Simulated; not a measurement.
Run report: Al, single-point calculation

System: Al (C2/m, 4 atoms in the cell).
Method: DFT PBE, scalar-relativistic, plane waves, PAW, no spin polarisation.

The structure derives from an entry of the Crystallography Open Database. It belongs to a series of runs on one base structure; here: band edges of the strained film's bulk. Figures and captions count atoms from 1; the log counts them from 0 in places.

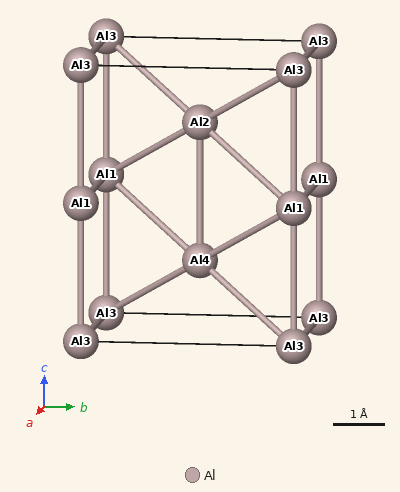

The structure as given in the input (ball-and-stick view of the reduced cell, seen slightly off an axis; atoms are numbered from 1 in the order of the input).

**Input**
```yaml
crystal:
  lattice:
    - [5.2424799509, 0.0, 0.0759724462]
    - [0.0, 5.5744824025, 0.0]
    - [-1.7143524796, 0.0, 2.2635503194]
  atoms:
    - { symbol: Al, position: [0.0, 0.5, 0.0] }
    - { symbol: Al, position: [0.5, 0.75, 0.0] }
    - { symbol: Al, position: [0.0, 0.0, 0.0] }
    - { symbol: Al, position: [0.5, 0.25, 0.0] }
basis:
  ecutwfc: 420
kpoints:
  mp_grid: { grid: [7, 6, 15] }
hamiltonian:
  xc: pbe
scf:
  occupations: { method: gaussian, width: 0.1 }
output:
  forces: true
  stress: true
  eigenvalues: true
```

Machine: 4 threads of AMD EPYC (Zen 3), 32 GiB of memory available, shared host.

Command:
```bash
dft run input.yaml --threads 4 --pin off --max-ram 10240MiB --backend cpu --events-out ev --progress --plain --runs-dir out
```

**The program's output**
```
Engine: dft, x86_64-unknown-linux-gnu
Pseudopotentials: kind: paw
Pseudopotential: Al, paw, valence charge 3, recommended cutoff 420 eV (normal), Al.paw
Functional definition: PBE
  parameter kappa = 0.804
  parameter beta = 0.06672455060314922
  exchange = pbe_x(kappa = kappa, mu = beta*pi^2/3)
  correlation = pbe_c(beta = beta)
Crystal: 4 atoms, lattice volume = 66.876 Å³
Basis set: ecut = 420 eV, 1307 PW (Γ), exchange–correlation on 72×80×40 points (8 copies of the dense FFT grid, shifted against one another)
Bands: 10, of which v1, the nominal top of the filled ones, is band 6 counted from 1 (5 counted from 0)
Symmetry: 16 space group operations
Space group: C2/m (ITA 12), of the structure as read, at distance tolerance 4.1e-5 Å
k-points: 212 of 630
Non-local potential: Al, projectors of the file, l = 0: 2, l = 1: 2, l = 2: 1
PAW form: soft (Blöchl's): semilocal exchange-correlation on the pseudo side does not see the compensation charge
PAW one-centre angular grid: Al, 110 points (default); XC on 64 Gauss nodes
Initial density: superposition of atomic densities (neutral atoms: chi_scale 0, normalization atom), corrected by the library's trained network
Initial wavefunctions: pseudopotential atomic-orbital guess
Functional: x = pbe(κ = 0.804, μ = 0.2195149727645171), c = pbe(β = 0.06672455060314922)
SCF iter   1: F=—  HF=-2149.966989 eV  |F-HF|=—  |Δ(HF+E_count)|=         —  Δρ=7.42e-4  dr2=3.10e-4  ethr=1.77e-3  ⟨swp⟩=6.3  Hψ=16655  notcnv=0
preconditioner: auto → none  [metal: Δε(μ)=0.013 eV  Ē_g=6.941 eV  σ=0.100 eV  W_gap=0.07  n_scr=8 (ndim 8)  ℏωp=15.7 eV  f_vac=0.000  D(μ)=1.03/eV (n_scr^D=4)  sad-step TF]
SCF iter   2: F=—  HF=-2149.967169 eV  |F-HF|=—  |Δ(HF+E_count)|=   1.80e-4  Δρ=4.42e-4  dr2=1.15e-4  ethr=2.59e-6  ⟨swp⟩=2.0  Hψ=4414  notcnv=0
SCF iter   3: F=—  HF=-2149.967185 eV  |F-HF|=—  |Δ(HF+E_count)|=   1.61e-5  Δρ=5.64e-5  dr2=2.14e-6  ethr=9.60e-7  ⟨swp⟩=1.5  Hψ=2633  notcnv=0
SCF iter   4: F=—  HF=-2149.967257 eV  |F-HF|=—  |Δ(HF+E_count)|=   7.19e-5  Δρ=2.35e-5  dr2=3.47e-7  ethr=1.79e-8  ⟨swp⟩=1.5  Hψ=2654  notcnv=0
iter 5 did not close the SCF: its close was put off for the readings that it lacked (scf_convergence_deferred on its scf_iter line)
SCF iter   5: F=-2149.967257 eV  HF=-2149.967257 eV  |F-HF|=2.10e-10  |Δ(HF+E_count)|=   2.50e-8  Δρ=2.02e-6  dr2=2.65e-9  ethr=2.89e-9  ⟨swp⟩=1.0  Hψ=2084  notcnv=0
SCF iter   6: F=-2149.967257 eV  HF=-2149.967257 eV  |F-HF|=3.18e-11  |Δ(HF+E_count)|=  6.73e-11  Δρ=7.06e-7  dr2=3.23e-10  ethr=2.21e-11  ⟨swp⟩=1.7  Hψ=6829  notcnv=0
SCF 1 converged in 6 iterations: F = -2149.967257 eV  dr2 = 3.23e-10
  greatest PAW one-centre occupation: 0.448 electrons in one spin orbital (limit 2), on the Al atom at site 3 (counted from 0), in its partial waves of l = 0
```

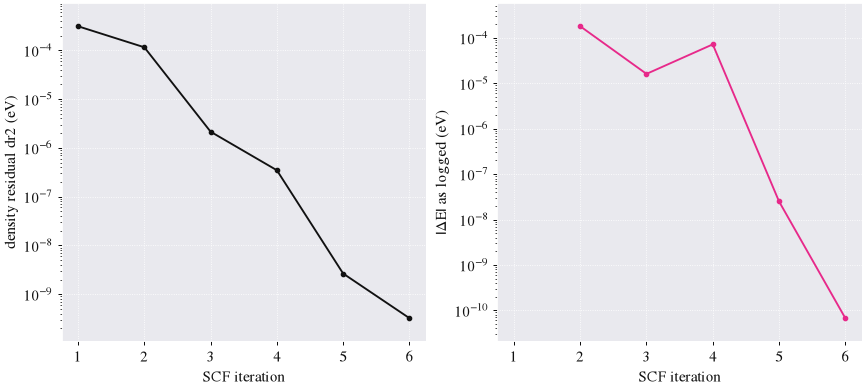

Convergence of the self-consistent field: density residual dr2 and size of the energy change against the SCF iteration. The residual falls at every step.

```
SCF converged after 6 iterations
Free energy (F): -2149.967257 eV
Harris-Foulkes:  -2149.967257 eV  (|F-HF|=3.18e-11)
Internal energy: -2149.962120 eV  (E = F + TS)
E sigma→0 (E₀):  -2149.964688 eV
Entropy (-TS):   -0.005136 eV (-1.284 meV/atom)
Fermi energy:    7.795797 eV
--- Per-component energies (eV) ---
  E_band       = 41.004037
  E_kinetic    = 90.350175
  E_local      = 38.469971  (includes V_loc(G=0)·N_el)
  E_nonlocal   = 41.306835
  E_hartree    = 0.443907
  E_xc         = -158.609550
  E_vxc        = -115.406577  (∫ρ·V_xc dr)
  E_paw        = -1869.302036  (= ΣΔE_a)
  E_vpaw       = -14.604183  (= ΣTr[D̂ρ^β])
  E_aug_tail   = -0.000008  (compensation charges beyond the density's cutoff)
  E_ewald      = -292.621413
  E_smearing   = -0.005136  (= −TS)
  E_closure    = 0.000000  (closes the sum)
  Σ components = -2149.967257   (vs F -2149.967257, Δ=0.00e0)
--- Forces (eV/Å), atoms counted from 1 ---
  atom   1  Al     0.00000000     0.00000000     0.00000000
  atom   2  Al     0.00000000    -0.00000000     0.00000000
  atom   3  Al     0.00000000     0.00000000     0.00000000
  atom   4  Al     0.00000000    -0.00000000     0.00000000
  max |Σ_I F_I| component: 6.38e-27 eV/Å
--- Stress (GPa, compression-positive) ---
       -3.283445      -0.000000      -0.012283
        0.000000       1.690202      -0.000000
       -0.012283      -0.000000      -0.011969
  P = ⅓ Tr σ = -0.5351 GPa (-5.351 kbar)
--- Band table (eV; the first three rows and the last of 212) ---
  k-point 0: bands = ["-3.2313", "1.4501", "1.4501", "4.3785", "5.3949", "8.7734", "8.7734", "9.9606", "9.9606", "13.4943"]
  k-point 1: bands = ["-3.1057", "1.5711", "1.5711", "3.7414", "6.2617", "8.2094", "8.2094", "10.7432", "10.7432", "11.7944"]
  k-point 2: bands = ["-2.7297", "1.9333", "1.9333", "2.9900", "7.4962", "7.4962", "7.6898", "9.9425", "12.0949", "12.0949"]
  k-point 211: bands = ["-0.9294", "-0.9294", "1.4053", "1.4053", "8.1354", "8.1354", "10.3390", "10.3390", "12.6137", "12.6137"]
```

**Summary**

| quantity | value |
| --- | --- |
| outcome | converged |
| space group (tolerance 0.01 Å) | C2/m (12) |
| electrons treated | 12 |
| free energy | −2149.9673 eV |
| Fermi energy | 7.796 eV |
| gap on the k-point mesh | none (metallic) |
| pressure | −0.54 GPa |
| largest force (length of the vector) | under 0.001 eV/Å |
| wall time | 2.6 s (CPU time 9.3 s) |
| peak memory | 0.48 GiB |
